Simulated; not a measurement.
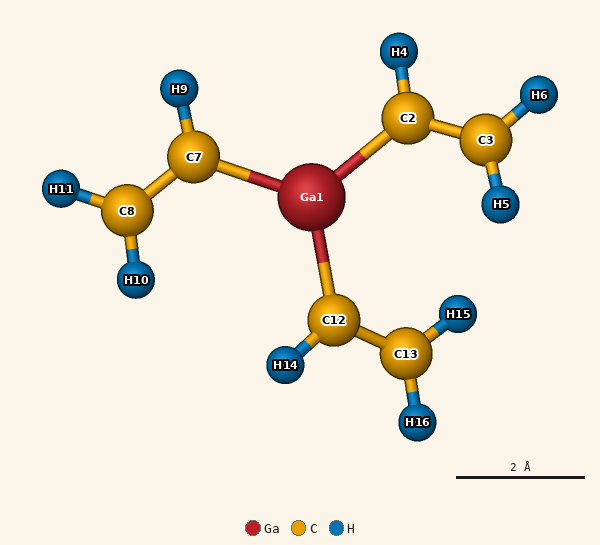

*The structure as given in the input (ball-and-stick view, seen on its broad side; atoms are numbered from 1 in the order of the input). Sticks mark near contacts.*

Bond lengths as drawn: C–C 1.34 Å, C–Ga 1.96 to 1.97 Å and C–H 1.10 Å.

**Single-point calculation of C6H9Ga**

System: C6H9Ga (Ga(vinyl)3).
Method: RKS PBE0-D4/def2-TZVP.

The geometry comes from this level: B3LYP-D4/def2-SVP.

**The input**
```yaml
crystal:
  periodic: [false, false, false]
  atoms:
    - {symbol: Ga, position_ang: [0.058408, 0.422417, 0.005828]}
    - {symbol: C, position_ang: [1.978362, 0.262341, 0.389493]}
    - {symbol: C, position_ang: [2.513233, -0.811625, 0.994686]}
    - {symbol: H, position_ang: [2.660016, 1.090843, 0.150253]}
    - {symbol: H, position_ang: [1.907492, -1.678821, 1.283281]}
    - {symbol: H, position_ang: [3.581080, -0.879255, 1.241713]}
    - {symbol: C, position_ang: [-0.798113, 2.170268, -0.252422]}
    - {symbol: C, position_ang: [-2.101591, 2.287231, -0.557172]}
    - {symbol: H, position_ang: [-0.220521, 3.100017, -0.154402]}
    - {symbol: H, position_ang: [-2.751984, 1.411897, -0.677524]}
    - {symbol: H, position_ang: [-2.591073, 3.258716, -0.707690]}
    - {symbol: C, position_ang: [-1.031278, -1.208694, -0.124742]}
    - {symbol: C, position_ang: [-0.512806, -2.406696, -0.442425]}
    - {symbol: H, position_ang: [-2.119361, -1.162317, 0.022989]}
    - {symbol: H, position_ang: [0.559640, -2.548785, -0.621511]}
    - {symbol: H, position_ang: [-1.131494, -3.307547, -0.550365]}
basis:
  gaussian: {orbitals: def2-TZVP, initial_orbitals: start.molden}
hamiltonian: {xc: pbe0, dispersion: d4}
scf: {omitted_lower_state_checks: [starts]}
output: {orbitals: {seedname: orbitals}}
```

Hardware: 4 threads of Arm Neoverse V1, 23 GiB of memory available, shared host.

Run as:
```bash
dft run in.yaml --threads 4 --pin off --events-out ev --progress --plain --max-ram 4787MiB
```

**What the program printed**
```
Functional definition: PBE0
  name "PBE0"
  cite "Adamo & Barone, J. Chem. Phys. 110, 6158 (1999) doi:10.1063/1.478522"
  cite "Perdew, Burke & Ernzerhof, Phys. Rev. Lett. 77, 3865 (1996) doi:10.1103/PhysRevLett.77.3865"
  parent pbe
  parameter a = 0.25
  parameter kappa = 0.804
  parameter beta = 0.06672455060314922
  exchange = (1 - a)*pbe_x(kappa = kappa, mu = beta*pi^2/3) + a*exact_x
  correlation = pbe_c(beta = beta)
these checks for a lower state are left out or cut short: starts
1889 factors; their error is unknown
mean field evaluation 1: about -58728.3979 eV, gradient 1.5e2 eV
mean field evaluation 2: about -58731.7365 eV, gradient 3.7e0 eV
mean field evaluation 4: about -58731.9441 eV, gradient 5.6e-1 eV
mean field evaluation 8: about -58731.9445 eV, gradient 1.7e-5 eV
mean field -58731.94454195 eV, -2158.3591519747 hartree, gradient 1.7e-5 eV, S^2 0.000000; 0 other end points of the search recorded, 0 dependent functions left out
reference -58731.94458087 eV, -2158.3591534051 hartree; 38, 38 occupied and 250, 250 virtual orbitals, 1889 factors
Total energy: -58732.28030782 eV, -2158.3714911431 hartree
Checks for a lower state left out: starts
```

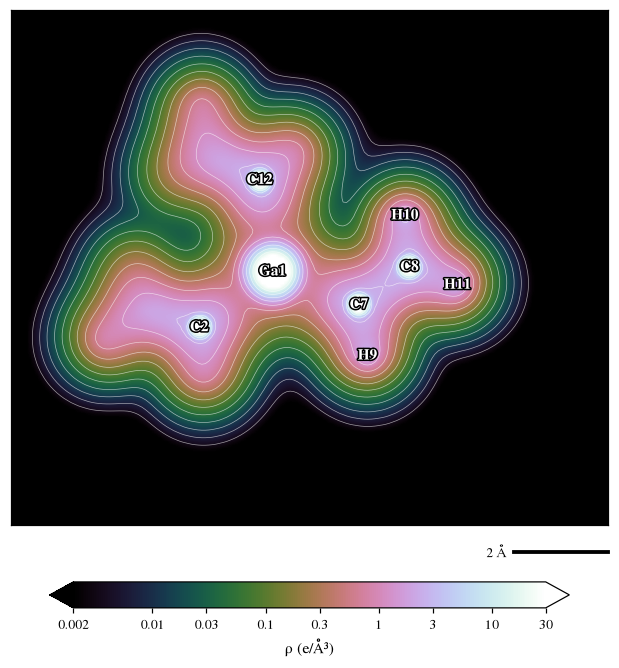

*Total electron density on the plane of atoms Ga1, C7 and H9.*

Atoms in the plane: Ga, C and H. C–Ga (1.96 Å): ρ at the midpoint is about 0.79 e/Å³. C–H (1.10 Å): ρ is about 2 e/Å³ halfway.

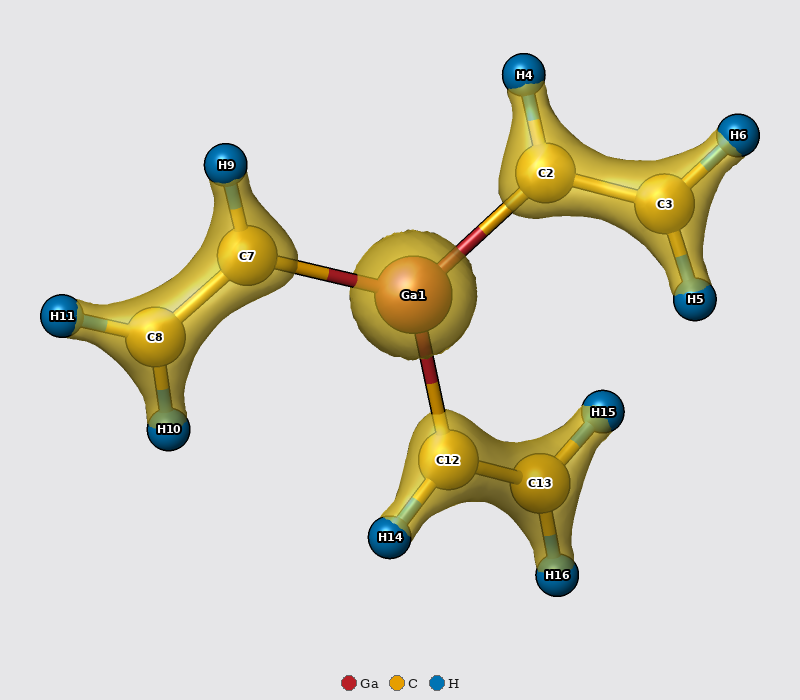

*Isosurface of the total electron density at 1.5 e/Å³ (yellow), seen at a tilt.*

At this value the surface falls into four separate pieces. It is pinched off along the C–Ga (1.96 Å) contacts. On the grid the lowest density along these lines, outside the cores, is 2.3 e/Å³ (C–C, 1.34 Å), 0.78 e/Å³ (C–Ga, 1.96 Å) and 1.9 e/Å³ (C–H, 1.10 Å).

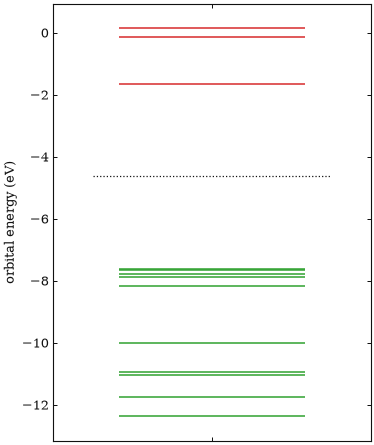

*Orbital energies near the frontier; the dotted line parts filled from empty levels, and levels within 0.02 eV of each other stand side by side.*

Highest filled −7.61 eV, lowest empty −1.66 eV, 5.95 eV apart.

**Summary**

| quantity | value |
| --- | --- |
| outcome | converged |
| total energy | −58732.2803 eV |
| mean-field energy | −58731.9446 eV |
| dispersion energy | −0.3357 eV |
| SCF solution under orbital rotations | stable |
| HOMO | −7.61 eV |
| LUMO | −1.66 eV |
| wall time | 6.5 s (CPU time 24 s) |
| peak memory | 1 GiB |
